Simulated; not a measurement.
# Sn_i (4-fold void) in BaSnF6 (R-3), charge +1, part 2 of 2

One charge state (+1) of a self-interstitial in BaSnF6 (R-3), run in a cell of 64 host atoms with 1 Sn put in.

Plane-wave PAW DFT, LDA and PBEsol; relaxation and single points of a defect supercell at fixed charge in a uniform background.

So far: Set-up; Relaxing the atoms, LDA.

## 2. Relaxing the atoms, LDA (continued)

Level of this step: plane-wave PAW DFT, LDA; relaxation of all atoms of a defect supercell at fixed charge in a uniform background.

Relaxation path:

| step | energy less that of the first step (eV) | largest force component (eV/Å) |
| --- | --- | --- |
| 1 | 0.0000 | 14.9559 |
| 2 | -5.9624 | 6.8255 |
| 3 | -10.2261 | 2.4526 |
| 4 | -12.3701 | 0.8716 |
| 5 | -12.8751 | 0.5103 |
| 6 | -13.0771 | 0.3422 |
| 7 | -13.3450 | 0.3948 |
| 8 | -13.5956 | 0.4237 |
| 9 | -13.6461 | 0.8700 |
| 10 | -13.8107 | 0.2891 |
| 11 | -13.7542 | 0.4288 |
| 12 | -13.8367 | 0.2287 |
| 13 | -13.8327 | 0.3101 |
| 14 | -13.8464 | 0.1073 |
| 15 | -13.8475 | 0.1004 |
| 16 | -13.8271 | 0.2093 |
| 17 | -13.8407 | 0.1508 |
| 18 | -13.8499 | 0.0109 |
| 19 | -13.8500 | 0.0057 |

Relaxation steps 11, 13, 16, 17 were tried and not accepted.

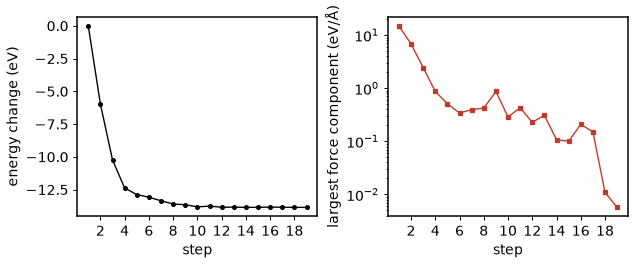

Energy and largest force along the relaxation.

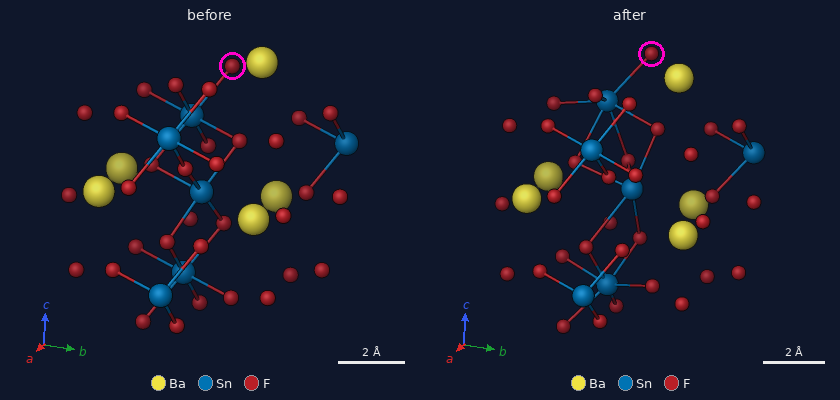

Before and after: the atoms that start within 5 Å of the centre. F6, which moves most, is ringed if it is among them.

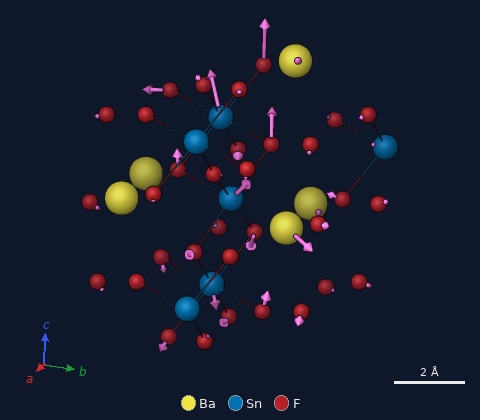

Displacements in the relaxation from the typed sites near the centre, exaggerated, the mean shift taken out; the longest in the cell stands for 1.00 Å.

The atoms that moved most (Å, from the sites as typed, ahead of the random displacement, the mean shift of all atoms taken out):

| atom | dx | dy | dz | length |
| --- | --- | --- | --- | --- |
| F6 | 0.263 | -0.672 | 0.695 | 1.002 |
| Sn2 | 0.019 | -0.911 | 0.124 | 0.920 |
| F7 | -0.185 | -0.744 | 0.137 | 0.779 |
| Ba49 | -0.030 | 0.607 | 0.381 | 0.717 |
| Sn65 | -0.552 | -0.346 | 0.018 | 0.652 |
| F14 | -0.294 | 0.091 | -0.574 | 0.652 |
| F3 | 0.273 | -0.201 | -0.392 | 0.519 |
| F15 | 0.031 | -0.237 | 0.316 | 0.396 |

The largest force component ends at 0.0057 eV/Å, within the tolerance of 0.01 eV/Å. The energy fell by 13.85 eV, counted from the randomly displaced start.

Neighbours of Sn65 at the end:

| atom | distance (Å) |
| --- | --- |
| F4 | 2.077 |
| F7 | 2.154 |
| F8 | 2.159 |
| F14 | 2.246 |
| F13 | 2.512 |
| F40 | 2.598 |
| F20 | 2.666 |
| Ba49 | 3.107 |
| Sn2 | 3.123 |

## 3. Single point

This run also reports how far each state near the gap is spread, and the spin density at the nuclei.

File qp1_M1.point/input.yaml:

```yaml
crystal:
  checkpoint: "../qp1_M1.relax.run"
  host: checkpoint
total_charge: 1
basis:
  ecutwfc: 420
  xc_grid: 2
hamiltonian:
  xc: lda
kpoints:
  mp_grid: { grid: [1, 1, 1] }
magnetization:
  spin_polarized: true
  initial_magnetization: 1
  spin_locking: { lock_magnetization: hard }
scf:
  occupations: { method: fermi_dirac, width: 0.01 }
  max_iter: 100
output:
  forces: true
  eigenvalues: true
  charged_corrections:
    epsilon: [2.53, 2.53, 2.65]
    static_epsilon: [8.72, 8.72, 8.58]
    defect_position: [0.369532, 0.310699, 0.035007]
  eigenstates: { localisation: true }
  populations: true
  efg: {}
checkpoint:
  write: "../qp1_M1.point.run"
  compress: false
  write_wavefunctions: false
  write_every: 100000
```

Command:

```bash
> dft run input.yaml --threads 4 --pin off --max-ram 6594MiB --backend cpu --events-out ev --progress --plain --runs-dir out
```

Numbers of over 12 decimals in the logs are rounded to 6 here.

Log:

```text
[...]
crystal.checkpoint: the structure is that of <dir>, a `relax` run, at its step 19: its result, under lda at a charge of 1 e; 65 atoms read, 0 with a starting moment; no density is read with it (checkpoint.read); crystal.structure_sha256 for this input is
Sn, Ba: output.efg is read without spin–orbit coupling, which moves field gradients at and beside such atoms by some per cent and up to a factor of two; PAW files take it under magnetization.noncollinear and magnetization.spin_orbit
[...]
Crystal: 65 atoms, lattice volume = 867.372 Å³
Basis set: ecut = 420 eV, 16907 PW (Γ), exchange–correlation on 144×144×144 points (8 copies of the dense FFT grid, shifted against one another)
Bands: 336, of which v1, the nominal top of the filled ones, is band 271 counted from 1 (270 counted from 0)
Symmetry: 1 space group operations
[...]
k-points: 1
[...]
Starting moments: Σ|m| = 1 μB on 65 of 65 sites
[...]
SCF iter   1: F=—  HF=-137364.962142 eV  |F-HF|=—  |Δ(HF+E_count)|=         —  Δρ=5.91e-2 (↑5.83e-2 ↓5.91e-2)  dr2=1.16e2  dr2_m=1.75e-1  M=1.000 μB ∫|m|=1.084 μB  β_m=0.30  ethr=3.10e-3  ⟨swp⟩=11.0  Hψ=4050  notcnv=0  defer=89
[...]
SCF iter  12: F=-137322.294415 eV  HF=-137322.294415 eV  |F-HF|=1.42e-8  |Δ(HF+E_count)|=   8.08e-8  Δρ=9.16e-7 (↑8.80e-7 ↓9.16e-7)  dr2=3.61e-8  dr2_m=5.42e-11  M=1.000 μB ∫|m|=1.094 μB  ethr=1.85e-11  ⟨swp⟩=21.5  Hψ=4998  notcnv=0
SCF 1 converged in 12 iterations: F = -137322.294415 eV  dr2 = 3.61e-8
[...]
SCF converged after 12 iterations
[...]
Magnetization: 1.0000 μB (271.0000 up, 270.0000 down)
Absolute magnetization: 1.0416 μB (∫|ρ↑−ρ↓|, with the PAW one-centre terms)
[...]
Per-site moments (μB) at R_I (Å): [(0.000153583, 1.101531), (0.129032, 0.824511), (0.122733, 0.832918), [... 62 left out ...]
Free energy (F): -137322.294415 eV
[...]
Internal energy: -137322.294415 eV  (E = F + TS)
E sigma→0 (E₀):  -137322.294415 eV
Fermi energy:    8.018792 (↑ 8.888871, ↓ 7.403234) eV
[...]
--- Forces (eV/Å), atoms counted from 1 ---
  atom   1  Ba    -0.00026135    -0.00311372     0.00423578
  atom   2  Sn    -0.00306280     0.00098413    -0.00044500
  [... 1 atom left out ...]
  atom   4  F      0.00571150    -0.00288369    -0.00136664
  [... 2 atoms left out ...]
  atom   7  F     -0.00057733    -0.00169986    -0.00147093
  atom   8  F     -0.00547088    -0.00308089     0.00126617
  [... 4 atoms left out ...]
  atom  13  F      0.00100633     0.00026728    -0.00343165
  atom  14  F     -0.00130490     0.00439589    -0.00453965
  atom  15  F     -0.00003034     0.00080772     0.00364891
  [... 4 atoms left out ...]
  atom  20  F     -0.00177711    -0.00035817     0.00055272
  [... 19 atoms left out ...]
  atom  40  F     -0.00022352     0.00069675     0.00039243
  [... 8 atoms left out ...]
  atom  49  Ba     0.00105227    -0.00353093    -0.00296351
  [... 15 atoms left out ...]
  atom  65  Sn     0.00212387     0.00101830     0.00171619
  max |Σ_I F_I| component: 1.56e-5 eV/Å
--- PAW observables at the nuclei: V_zz in 10²¹ V/m², potentials from the cell's mean, atoms counted from 1 ---
  [... 6 lines on atoms farther from the defect left out ...]
  atom   4  F  V_zz =    -5.670984   η = 0.3100   by run symmetry: allowed
            electrostatic potential = -739.642662 V   contact ρ = 3086.500629 e/Å³   contact ρ_s (e/Å³): all electrons +0.083671, valence +0.127621
  [... 4 lines on atoms farther from the defect left out ...]
  atom   7  F  V_zz =    -7.071807   η = 0.3588   by run symmetry: allowed
[...]
atom   8  F  V_zz =    -5.545692   η = 0.6687   by run symmetry: allowed
[...]
atom  13  F  V_zz =   +11.000602   η = 0.4499   by run symmetry: allowed
[...]
atom  14  F  V_zz =    +9.317885   η = 0.7949   by run symmetry: allowed
[...]
atom  15  F  V_zz =   +12.178176   η = 0.1717   by run symmetry: allowed
[...]
atom  20  F  V_zz =   +10.339575   η = 0.1893   by run symmetry: allowed
[...]
atom  40  F  V_zz =   +11.856748   η = 0.2089   by run symmetry: allowed
[...]
atom  49  Ba V_zz =    +8.482905   η = 0.0717   by run symmetry: allowed
[...]
atom  65  Sn V_zz =   -17.777256   η = 0.1531   by run symmetry: allowed
[...]
F Makov-Payne    = n/a  (the rows are of the electrons' constant alone; dft place-levels tells what screens the charge)
[...]
--- Band table (eV) ---
[...]
--- Löwdin populations: 65 sites ---
  site symbol       q [e]    m [muB]
     0     Ba      8.1911     0.0039
     1     Sn     12.5828     0.4909
  [... 1 atom left out ...]
     3      F      7.5152     0.0168
  [... 2 atoms left out ...]
     6      F      7.5049     0.0572
     7      F      7.5298     0.0515
  [... 4 atoms left out ...]
    12      F      7.5195     0.0038
    13      F      7.4979     0.0021
    14      F      7.5546     0.0063
  [... 4 atoms left out ...]
    19      F      7.5408     0.0012
  [... 19 atoms left out ...]
    39      F      7.5299     0.0015
  [... 8 atoms left out ...]
    48     Ba      8.1450     0.0008
  [... 15 atoms left out ...]
    64     Sn     12.9866     0.0300
  spilling = 0.005679 (of n_electrons = 541.000000)
```

Elapsed: 32 s, on 4 threads of Arm Neoverse V2, shared host; peak memory 1.8 GiB.

The column dr2 measures how far the density is from self-consistency, as an energy; F and HF (Harris–Foulkes) agree once it is small.

From eigenstates.tsv, first k-point; energies on the run's zero. The participation number counts the atoms that a state is spread over, of 65; bands count from 0.

| spin | band | energy (eV) | occupation | participation | largest share on | share |
| --- | --- | --- | --- | --- | --- | --- |
| down | 264 | 4.362 | 1.00 | 13.5 | F21 | 0.20 |
| down | 265 | 4.379 | 1.00 | 9.9 | F23 | 0.23 |
| down | 266 | 4.448 | 1.00 | 14.1 | F5 | 0.15 |
| down | 267 | 4.509 | 1.00 | 5.0 | F22 | 0.35 |
| down | 268 | 4.621 | 1.00 | 2.9 | F11 | 0.57 |
| down | 269 | 6.590 | 1.00 | 5.2 | Sn65 | 0.40 |
| down | 270 | 8.216 | 0.00 | 5.8 | Sn2 | 0.36 |
| down | 271 | 9.982 | 0.00 | 39.9 | Sn10 | 0.08 |
| down | 272 | 10.449 | 0.00 | 12.5 | Sn10 | 0.23 |
| down | 273 | 10.729 | 0.00 | 14.8 | Sn34 | 0.19 |
| down | 274 | 10.871 | 0.00 | 13.6 | Sn50 | 0.20 |
| up | 265 | 4.363 | 1.00 | 12.4 | F23 | 0.19 |
| up | 266 | 4.434 | 1.00 | 14.5 | F45 | 0.16 |
| up | 267 | 4.476 | 1.00 | 4.8 | F22 | 0.37 |
| up | 268 | 4.617 | 1.00 | 2.8 | F11 | 0.58 |
| up | 269 | 6.547 | 1.00 | 5.4 | Sn65 | 0.39 |
| up | 270 | 7.822 | 1.00 | 5.7 | Sn2 | 0.36 |
| up | 271 | 9.956 | 0.00 | 38.1 | Sn10 | 0.09 |
| up | 272 | 10.436 | 0.00 | 12.9 | Sn10 | 0.23 |
| up | 273 | 10.720 | 0.00 | 14.8 | Sn34 | 0.19 |
| up | 274 | 10.870 | 0.00 | 13.8 | Sn50 | 0.20 |
| up | 275 | 10.883 | 0.00 | 13.1 | Sn58 | 0.19 |

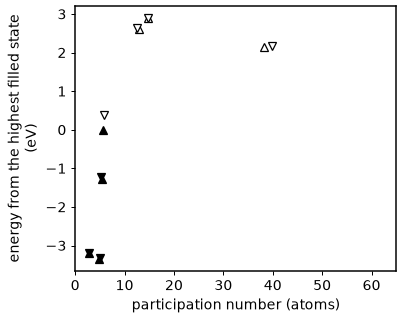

States next to the filling edge at the first k-point: energy against spread. Filled marks are occupied, open marks empty; triangles up and down are the spins.

Under LDA at the zone centre alone, the highest filled state is spin up, spread over 6 of 65 atoms, and the lowest empty one, 0.39 eV above it, is spin down, spread over 6 of 65 atoms.

Löwdin populations of the atoms near the centre, and their excess over far atoms of the same element, which can also hold differences between inequivalent host sites (the log counts sites from 0):

| atom | distance from the centre (Å) | electrons | excess |
| --- | --- | --- | --- |
| Sn65 | 0.66 | 12.987 | 0.906 |
| F13 | 2.00 | 7.520 | -0.032 |
| F4 | 2.06 | 7.515 | -0.037 |
| F40 | 2.14 | 7.530 | -0.022 |
| F14 | 2.48 | 7.498 | -0.054 |
| F7 | 2.58 | 7.505 | -0.047 |
| F8 | 2.73 | 7.530 | -0.022 |
| Ba49 | 2.87 | 8.145 | -0.032 |

The largest moments in the atoms' spheres: Sn2 0.13, F3 0.12, F6 0.08, F7 0.06, F8 0.06, F5 0.05 μB.

Isotropic hyperfine couplings from the contact spin densities (Fermi contact term with core polarisation, no dipolar part), the largest:

| atom | isotope | distance from the centre (Å) | contact spin density (e/Å³) | A (MHz) |
| --- | --- | --- | --- | --- |
| Sn2 | 119Sn | 3.49 | 93.6 | -23236.1 |
| Sn65 | 119Sn | 0.66 | 4.01 | -995.4 |
| F3 | 19F | 4.48 | 0.801 | 499.6 |
| F6 | 19F | 4.95 | 0.758 | 472.8 |
| F37 | 19F | 5.51 | 0.448 | 279.1 |
| Sn10 | 119Sn | 3.16 | 1.10 | -274.0 |
| F8 | 19F | 2.73 | 0.402 | 250.7 |
| F12 | 19F | 4.76 | 0.296 | 184.4 |
| F5 | 19F | 3.56 | 0.282 | 175.6 |
| F7 | 19F | 2.58 | 0.268 | 167.3 |

## 4. Single point, PBEsol

PBEsol on the same structure is run to see how far the result rests on the functional, though not on the errors that semilocal functionals share. This run also reports how far each state near the gap is spread, and the spin density at the nuclei.

qp1_M1.pbesol/input.yaml, as its differences from qp1_M1.point/input.yaml of step 3:

```diff
@@ -8,3 +8,3 @@
 hamiltonian:
-  xc: lda
+  xc: pbesol
 kpoints:
@@ -29,3 +29,4 @@
 checkpoint:
-  write: "../qp1_M1.point.run"
+  read: "../qp1_M1.relax.run"
+  write: "../qp1_M1.pbesol.run"
   compress: false
```

Log:

```text
[...]
Warning: checkpoint.read: hamiltonian.xc differs: saved lda, current pbesol; the SCF iterates under this deck's functional from the saved state
[...]
Crystal: 65 atoms, lattice volume = 867.372 Å³
Basis set: ecut = 420 eV, 16907 PW (Γ), exchange–correlation on 144×144×144 points (8 copies of the dense FFT grid, shifted against one another)
Bands: 336, of which v1, the nominal top of the filled ones, is band 271 counted from 1 (270 counted from 0)
Symmetry: 1 space group operations
[...]
k-points: 1
[...]
Starting moments: Σ|m| = 1 μB on 65 of 65 sites; this step starts from the density that it was given
[...]
iter 1 solved again at ethr=3.66e-5 eV; its pass at ethr=3.10e-3 eV (dr2=1.98e-1 eV) is discarded
[...]
atom  49  Ba V_zz =    +8.333058   η = 0.0583   by run symmetry: allowed
[...]
atom  65  Sn V_zz =   -18.302076   η = 0.1507   by run symmetry: allowed
[...]
--- Band table (eV) ---
[...]
--- Löwdin populations: 65 sites ---
  site symbol       q [e]    m [muB]
     0     Ba      8.1848     0.0038
     1     Sn     12.5604     0.5097
  [... 1 atom left out ...]
     3      F      7.5217     0.0154
  [... 2 atoms left out ...]
     6      F      7.5118     0.0549
     7      F      7.5370     0.0492
  [... 4 atoms left out ...]
    12      F      7.5271     0.0035
    13      F      7.5053     0.0018
    14      F      7.5618     0.0059
  [... 4 atoms left out ...]
    19      F      7.5485     0.0011
  [... 19 atoms left out ...]
    39      F      7.5379     0.0013
  [... 8 atoms left out ...]
    48     Ba      8.1406     0.0007
  [... 15 atoms left out ...]
    64     Sn     12.9748     0.0281
  spilling = 0.005550 (of n_electrons = 541.000000)
[key lines of the parts left out:]
SCF converged after 9 iterations
Magnetization: 1.0000 μB (271.0000 up, 270.0000 down)
Free energy (F): -138937.162926 eV
Fermi energy:    8.394400 (↑ 9.248652, ↓ 7.802803) eV
```

The job ended after 28 s (4 threads; peak memory 1.9 GiB).

Under PBEsol at the zone centre alone the largest force component on this structure is 0.19 eV/Å, so it isn't at rest in these settings.

Under PBEsol at the zone centre alone, the highest filled state is spin up, spread over 6 of 65 atoms, and the lowest empty one, 0.55 eV above it, is spin down, spread over 6 of 65 atoms.

The largest moments in the atoms' spheres: Sn2 0.13, F3 0.12, F6 0.08, F7 0.06, F8 0.05, F5 0.04 μB.

Contact couplings A = (2/3) μ0 ge μB gN μN ρs / (2S h), for each element's most abundant magnetic isotope:

| atom | isotope | distance from the centre (Å) | contact spin density (e/Å³) | A (MHz) |
| --- | --- | --- | --- | --- |
| Sn2 | 119Sn | 3.49 | 93.5 | -23232.8 |
| Sn65 | 119Sn | 0.66 | 3.42 | -850.0 |
| F3 | 19F | 4.48 | 0.816 | 508.5 |
| F6 | 19F | 4.95 | 0.782 | 487.4 |
| F37 | 19F | 5.51 | 0.468 | 291.5 |

## 5. Outcome

| Quantity | Value |
| --- | --- |
| charge | +1 |
| total moment | 1.00 μB, locked in the input |
| energy gained in the first finished relaxation of this state as set up | 13.85 eV, from the start as set up |
| largest displacement from the places given at the start (LDA) | 1.00 Å |
| neighbours of Sn65 (LDA) | F 2.08, F 2.15, F 2.16, F 2.25, F 2.51, F 2.60 Å |
| highest filled state at the first k-point (LDA, zone centre alone) | spin up, spread over 6 of 65 atoms |
| lowest empty state at the first k-point (LDA, zone centre alone) | 0.39 eV above it, spin down, spread over 6 of 65 atoms |
| largest contact hyperfine coupling (LDA, zone centre alone) | -23236 MHz (119Sn, Sn2) |
| highest filled state at the first k-point (PBEsol, zone centre alone) | spin up, spread over 6 of 65 atoms |
| lowest empty state at the first k-point (PBEsol, zone centre alone) | 0.55 eV above it, spin down, spread over 6 of 65 atoms |

In words: At charge +1 the cell relaxes by 13.85 eV from its start (a figure that depends in part on that start) in its first finished relaxation; after the last one (LDA) atoms stand up to 1.00 Å from the places given at the start; at the first k-point (LDA, zone centre alone) the highest filled state is spread over 6 of 65 atoms and the lowest empty one lies 0.39 eV above it. The energy fell by 13.850 eV from the randomly displaced start; against the sites as typed, F6 ends farthest off, by 1.00 Å, once the mean shift is taken out. Sn65 ends 0.66 Å from where it was put, so the defect's name tells the start alone. Atoms in the farther half of the cell moved by 0.12 Å (median): the host may distort by itself, the coarse k-points may move its atoms, or the cell is too small for the defect's strain, so these moves and energies may not be those of an isolated defect. Limits (LDA results): sampling at the zone centre alone can move energies of charged and open-shell states by tenths of an eV or more in cells of this size; LDA makes the gap too small and tends to spread out bound carriers; spin–orbit coupling, which can matter with heavy atoms, is left out.

[Logs are printed without paths, hosts, clocks, repeated set-up lines and the standing remarks that a program may print on its own settings, such as how far it seeks lower states.]

[Hosts, paths, dates, database ids (printed as entryN), source tags and the programs' standing remarks are cut or masked in the printed files.]

[A defect's name tells the site on which it was built; relaxed atoms can leave that site.]

[For some hosts the program warned that the k-mesh of the response run may be too coarse for force constants and the static dielectric constant; such warnings are not shown here.]
